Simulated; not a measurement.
**Single-point calculation of HfRuP**

The run: single-point calculation of HfRuP (P-62m, 9 atoms in the cell). Method and program: DFT PBEsol, scalar-relativistic, plane waves, PAW, no spin polarisation.

The structure derives from a Materials Project entry. It belongs to a series of runs on one base structure; here: the database's cell and atoms. Figures and captions count atoms from 1; the log counts them from 0 in places.

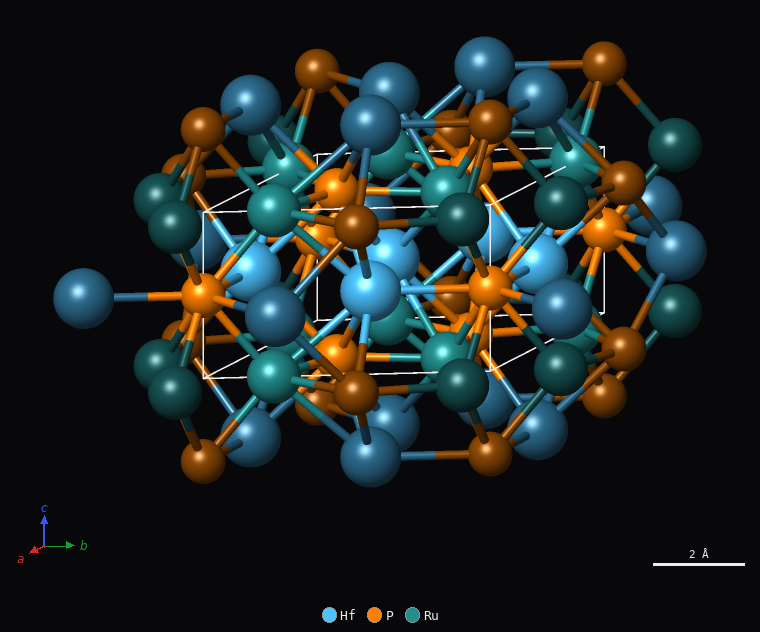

Fig. 1: The structure as given in the input (ball-and-stick view of the cell of the calculation, seen slightly off an axis; neighbours outside the cell are drawn fainter). An atom can appear more than once, as a periodic image.

### Key numbers

| quantity | value |
| --- | --- |
| outcome | converged |
| space group (tolerance 0.01 Å) | P-62m (189) |
| electrons treated | 141 |
| free energy | −66473.9676 eV |
| Fermi energy | 21.146 eV |
| gap on the k-point mesh | none (metallic) |
| pressure | −3.08 GPa |
| largest force (length of the vector) | 0.151 eV/Å |
| hardware | 2 threads of Arm Neoverse V2, 24 GiB of memory available, shared host |
| wall time | 28 s (CPU time 56 s) |
| peak memory | 0.65 GiB |

### Remarks

Spin–orbit coupling is left out, which matters for Hf.

### Input file
```yaml
crystal:
  lattice:
    - [6.3982067545, 0.0, 0.0]
    - [-3.1991033772, 5.5410095881, 0.0]
    - [0.0, 0.0, 3.76748512]
  atoms:
    - { symbol: Hf, position: [0.0, 0.58351356, 0.5] }
    - { symbol: Hf, position: [0.41648644, 0.41648644, 0.5] }
    - { symbol: Hf, position: [0.58351356, 0.0, 0.5] }
    - { symbol: P, position: [0.66666667, 0.33333333, 0.0] }
    - { symbol: P, position: [0.33333333, 0.66666667, 0.0] }
    - { symbol: P, position: [0.0, 0.0, 0.5] }
    - { symbol: Ru, position: [0.2464013, 0.0, 0.0] }
    - { symbol: Ru, position: [0.7535987, 0.7535987, 0.0] }
    - { symbol: Ru, position: [0.0, 0.2464013, 0.0] }
basis:
  ecutwfc: 420
kpoints:
  mp_grid: { grid: [6, 6, 10] }
hamiltonian:
  xc: pbesol
scf:
  occupations: { method: gaussian, width: 0.1 }
output:
  forces: true
  stress: true
  eigenvalues: true
  populations: true
```

Command:
```bash
dft run input.yaml --threads 2 --pin off --max-ram 5120MiB --backend cpu --events-out ev --progress --plain --runs-dir out
```

### What the program printed
```
Engine: dft, aarch64-unknown-linux-gnu
Pseudopotentials: kind: paw
Pseudopotential: Hf, paw, valence charge 26, recommended cutoff 420 eV (normal), Hf.paw
Pseudopotential: P, paw, valence charge 5, recommended cutoff 420 eV (normal), P.paw
Pseudopotential: Ru, paw, valence charge 16, recommended cutoff 420 eV (normal), Ru.paw
Functional definition: PBEsol
  exchange = pbesol_x
  correlation = pbesol_c
Crystal: 9 atoms, lattice volume = 133.567 Å³
Basis set: ecut = 420 eV, 2641 PW (Γ), exchange–correlation on 90×90×54 points (8 copies of the dense FFT grid, shifted against one another)
Bands: 85, of which v1, the nominal top of the filled ones, is band 71 counted from 1 (70 counted from 0)
Symmetry: 12 space group operations
Space group: P-62m (ITA 189), of the structure as read, at distance tolerance 5.1e-5 Å
k-points: 42 of 360 (time reversal used)
Non-local potential: Hf, projectors of the file, l = 0: 3, l = 1: 2, l = 2: 2, l = 3: 3
Non-local potential: P, projectors of the file, l = 0: 2, l = 1: 2, l = 2: 2
Non-local potential: Ru, projectors of the file, l = 0: 3, l = 1: 2, l = 2: 2, l = 3: 1
PAW form: soft (Blöchl's): semilocal exchange-correlation on the pseudo side does not see the compensation charge
PAW frozen core: Hf, regenerated for the run's functional, and the local potential with it (the file was generated under x = pbe(κ = 0.804, μ = 0.2195149727645171), c = pbe(β = 0.06672455060314922))
PAW frozen core: P, regenerated for the run's functional, and the local potential with it (the file was generated under x = pbe(κ = 0.804, μ = 0.2195149727645171), c = pbe(β = 0.06672455060314922))
PAW frozen core: Ru, regenerated for the run's functional, and the local potential with it (the file was generated under x = pbe(κ = 0.804, μ = 0.2195149727645171), c = pbe(β = 0.06672455060314922))
PAW one-centre angular grid: Hf, 590 points (default); XC on 64 Gauss nodes
PAW one-centre angular grid: P, 110 points (default); XC on 64 Gauss nodes
PAW one-centre angular grid: Ru, 590 points (default); XC on 64 Gauss nodes
Initial density: superposition of atomic densities (neutral atoms: chi_scale 0, normalization atom), corrected by the library's trained network
Initial wavefunctions: pseudopotential atomic-orbital guess
Functional: x = pbesol(κ = 0.804, μ = 0.12345679012345678), c = pbesol(β = 0.046)
SCF iter   1: F=—  HF=-66473.976375 eV  |F-HF|=—  |Δ(HF+E_count)|=         —  Δρ=6.57e-3  dr2=5.66e-2  ethr=1.77e-3  ⟨swp⟩=5.5  Hψ=11954  notcnv=0  defer=12
preconditioner: auto → Kerker (q_TF=auto, 2.753 Å⁻¹)  [metal: Δε(μ)=0.002 eV  Ē_g=14.281 eV  σ=0.100 eV  W_gap=0.01  n_scr=44 (ndim 8)  ℏωp=33.9 eV  f_vac=0.000  D(μ)=7.00/eV (n_scr^D=68)]
SCF iter   2: F=—  HF=-66473.970010 eV  |F-HF|=—  |Δ(HF+E_count)|=   6.37e-3  Δρ=3.38e-3  dr2=1.71e-2  ethr=4.02e-5  ⟨swp⟩=1.9  Hψ=4202  notcnv=0  defer=15
SCF iter   3: F=—  HF=-66473.967966 eV  |F-HF|=—  |Δ(HF+E_count)|=   2.04e-3  Δρ=6.46e-4  dr2=3.99e-4  ethr=1.22e-5  ⟨swp⟩=2.2  Hψ=4686  notcnv=0  defer=15
SCF iter   4: F=—  HF=-66473.967694 eV  |F-HF|=—  |Δ(HF+E_count)|=   2.73e-4  Δρ=3.46e-4  dr2=1.92e-4  ethr=2.83e-7  ⟨swp⟩=2.2  Hψ=6333  notcnv=0  defer=15
SCF iter   5: F=—  HF=-66473.967622 eV  |F-HF|=—  |Δ(HF+E_count)|=   7.20e-5  Δρ=1.36e-4  dr2=4.32e-5  ethr=1.36e-7  ⟨swp⟩=2.0  Hψ=5186  notcnv=0  defer=15
SCF iter   6: F=—  HF=-66473.967638 eV  |F-HF|=—  |Δ(HF+E_count)|=   1.68e-5  Δρ=3.63e-5  dr2=3.94e-6  ethr=3.07e-8  ⟨swp⟩=2.0  Hψ=5313  notcnv=0  defer=15
SCF iter   7: F=-66473.967638 eV  HF=-66473.967638 eV  |F-HF|=1.16e-7  |Δ(HF+E_count)|=   7.71e-7  Δρ=7.22e-6  dr2=8.59e-8  ethr=7.09e-11  ⟨swp⟩=8.2  Hψ=17374  notcnv=0
SCF 1 converged in 7 iterations: F = -66473.967638 eV  dr2 = 8.59e-8
  greatest PAW one-centre occupation: 0.999 electrons in one spin orbital (limit 2), on the Ru atom at site 8 (counted from 0), in its partial waves of l = 0
```

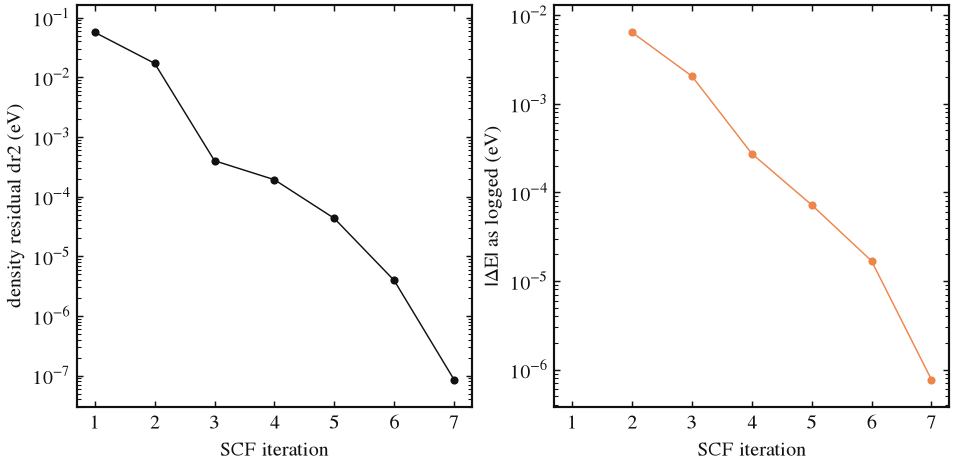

Fig. 2: Convergence of the self-consistent field: density residual dr2 and size of the energy change against the SCF iteration. The residual falls at every step.

```
SCF converged after 7 iterations
Free energy (F): -66473.967638 eV
Harris-Foulkes:  -66473.967638 eV  (|F-HF|=1.16e-7)
Internal energy: -66473.932599 eV  (E = F + TS)
E sigma→0 (E₀):  -66473.950118 eV
Entropy (-TS):   -0.035039 eV (-3.893 meV/atom)
Fermi energy:    21.146236 eV
--- Per-component energies (eV) ---
  E_band       = 114.723019
  E_kinetic    = 3049.963015
  E_local      = -20052.206886  (includes V_loc(G=0)·N_el)
  E_nonlocal   = -2580.080221
  E_hartree    = 8919.012129
  E_xc         = -1656.139499
  E_vxc        = -1711.756513  (∫ρ·V_xc dr)
  E_paw        = -32282.466780  (= ΣΔE_a)
  E_vpaw       = 3570.798508  (= ΣTr[D̂ρ^β])
  E_aug_tail   = -0.000557  (compensation charges beyond the density's cutoff)
  E_ewald      = -21876.665250
  E_core_change = 4.651451  (= ΣΔE_core)
  E_smearing   = -0.035039  (= −TS)
  E_closure    = -0.000000  (closes the sum)
  Σ components = -66473.967638   (vs F -66473.967638, Δ=0.00e0)
--- Forces (eV/Å), atoms counted from 1 ---
  atom   1  Hf    -0.02093020     0.03625217     0.00000000
  atom   2  Hf    -0.02093020    -0.03625217     0.00000000
  atom   3  Hf     0.04186040    -0.00000000    -0.00000000
  atom   4  P     -0.00000000    -0.00000000     0.00000000
  atom   5  P     -0.00000000     0.00000000     0.00000000
  atom   6  P      0.00000000    -0.00000000     0.00000000
  atom   7  Ru    -0.15111588     0.00000000    -0.00000000
  atom   8  Ru     0.07555794     0.13087019     0.00000000
  atom   9  Ru     0.07555794    -0.13087019    -0.00000000
  max |Σ_I F_I| component: 9.71e-17 eV/Å
--- Stress (GPa, compression-positive) ---
       -3.217781      -0.000000       0.000000
       -0.000000      -3.217781      -0.000000
        0.000000      -0.000000      -2.811800
  P = ⅓ Tr σ = -3.0825 GPa (-30.825 kbar)
--- Band table (eV; the first three rows and the last of 42) ---
  k-point 0: bands = ["-51.4630", "-51.4251", "-51.4251", "-40.9378", "-40.9218", "-40.9218", "-21.8857", "-21.6577", "-21.6577", "-21.4906", "-21.4906", "-21.4439", "-21.3870", "-21.3394", "-21.3394", "-9.8890", "-9.7217", "-9.7217", "-9.6851", "-9.6430", "-9.6430", "-9.5647", "-9.5118", "-9.5118", "7.7872", "8.9653", "9.0686", "9.0687", "9.0687", "9.0890", "9.0890", "9.0929", "9.0929", "9.0936", "9.1058", "9.1058", "9.1078", "9.1081", "9.1081", "9.1082", "9.1084", "9.1084", "9.1124", "9.1124", "9.1137", "9.1175", "9.2909", "10.0482", "14.4632", "14.4632", "14.9917", "15.3034", "15.3034", "16.0250", "16.3801", "16.7303", "16.7303", "17.5005", "17.5005", "18.1001", "18.2307", "18.2307", "18.6728", "18.8268", "18.8268", "18.9577", "18.9577", "20.6682", "21.0996", "21.0996", "21.1718", "21.5323", "21.9909", "22.1202", "22.1202", "22.7736", "22.7736", "23.6789", "24.2481", "24.2481", "24.5639", "24.7783", "24.7953", "24.8808", "24.8808"]
  k-point 1: bands = ["-51.4630", "-51.4250", "-51.4250", "-40.9377", "-40.9216", "-40.9216", "-21.8855", "-21.6579", "-21.6579", "-21.4904", "-21.4904", "-21.4437", "-21.3885", "-21.3412", "-21.3412", "-9.8875", "-9.7201", "-9.7201", "-9.6962", "-9.6507", "-9.6507", "-9.5647", "-9.5112", "-9.5112", "7.8904", "8.9680", "9.0601", "9.0702", "9.0702", "9.0882", "9.0882", "9.0911", "9.0935", "9.0935", "9.1056", "9.1056", "9.1065", "9.1068", "9.1068", "9.1089", "9.1089", "9.1112", "9.1129", "9.1129", "9.1136", "9.1196", "9.3320", "9.9992", "14.5726", "14.5726", "14.9559", "15.3702", "15.3702", "16.0705", "16.2214", "16.6628", "16.6628", "17.4699", "17.4699", "17.9661", "17.9781", "17.9781", "18.5722", "18.7576", "18.7576", "19.3791", "19.3791", "20.8810", "20.9468", "21.1436", "21.1436", "21.6014", "22.0340", "22.0340", "22.1876", "22.8257", "22.8257", "23.6081", "23.9569", "23.9569", "23.9631", "24.8339", "25.0578", "25.0578", "25.6874"]
  k-point 2: bands = ["-51.4628", "-51.4249", "-51.4249", "-40.9373", "-40.9211", "-40.9211", "-21.8847", "-21.6583", "-21.6583", "-21.4898", "-21.4898", "-21.4432", "-21.3925", "-21.3459", "-21.3459", "-9.8835", "-9.7251", "-9.7159", "-9.7159", "-9.6709", "-9.6709", "-9.5646", "-9.5098", "-9.5098", "8.1773", "8.9765", "9.0447", "9.0742", "9.0742", "9.0862", "9.0862", "9.0881", "9.0952", "9.0952", "9.1024", "9.1040", "9.1040", "9.1054", "9.1054", "9.1096", "9.1096", "9.1135", "9.1140", "9.1140", "9.1143", "9.1312", "9.4325", "9.8739", "14.8586", "14.8690", "14.8690", "15.5224", "15.5224", "15.6911", "16.1868", "16.4439", "16.4439", "17.5300", "17.5300", "17.6580", "17.6580", "17.7429", "18.5436", "18.8451", "18.8451", "19.7350", "19.7350", "20.5698", "21.1918", "21.2667", "21.2667", "21.6564", "21.8719", "21.8719", "22.5589", "22.6881", "22.8852", "22.8852", "23.5792", "23.5792", "24.6302", "25.2287", "25.4372", "25.4372", "26.5453"]
  k-point 41: bands = ["-51.4623", "-51.4246", "-51.4246", "-40.9280", "-40.9280", "-40.9198", "-21.8814", "-21.6571", "-21.6571", "-21.4927", "-21.4927", "-21.4392", "-21.4068", "-21.3561", "-21.3561", "-9.7585", "-9.7585", "-9.7575", "-9.7575", "-9.7303", "-9.6490", "-9.5674", "-9.5653", "-9.5653", "8.9752", "8.9817", "8.9817", "9.0776", "9.0776", "9.0848", "9.0856", "9.0870", "9.0870", "9.0923", "9.0923", "9.0967", "9.1036", "9.1078", "9.1078", "9.1094", "9.1094", "9.1124", "9.1141", "9.1293", "9.1293", "9.4464", "9.6615", "9.6615", "13.8487", "14.4594", "14.4594", "15.8342", "15.8342", "15.9850", "16.3471", "16.3471", "16.4142", "18.1027", "18.2295", "18.2415", "18.3716", "18.3716", "18.4556", "18.4556", "19.0207", "19.0207", "19.5849", "19.5849", "19.5965", "20.0752", "20.0752", "21.7102", "22.4831", "23.4456", "23.4456", "23.6925", "23.8172", "23.8172", "24.2836", "24.2836", "24.7252", "25.4103", "25.5724", "25.5724", "25.9354"]
--- Löwdin populations: 9 sites ---
  site symbol       q [e]
     0     Hf     25.7896
     1     Hf     25.7896
     2     Hf     25.7896
     3      P      4.9815
     4      P      4.9815
     5      P      4.8968
     6     Ru     15.9738
     7     Ru     15.9738
     8     Ru     15.9738
  spilling = 0.006028 (of n_electrons = 141.000000)
```

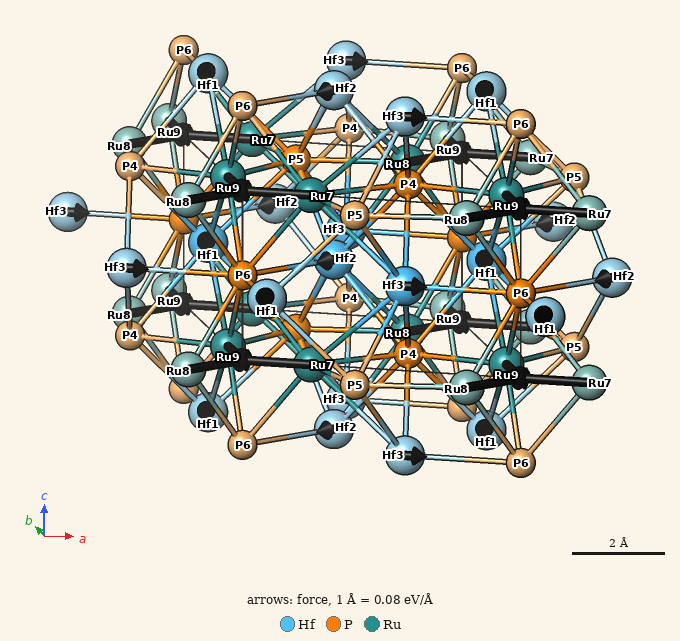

Fig. 3: Forces on the atoms as black arrows (ball-and-stick view of the cell of the calculation, seen slightly off an axis; neighbours outside the cell are drawn fainter; atoms are numbered from 1 in the order of the input). The largest act on all 3 Ru atoms (0.15 eV/Å). The geometry is not a stationary point of this energy.
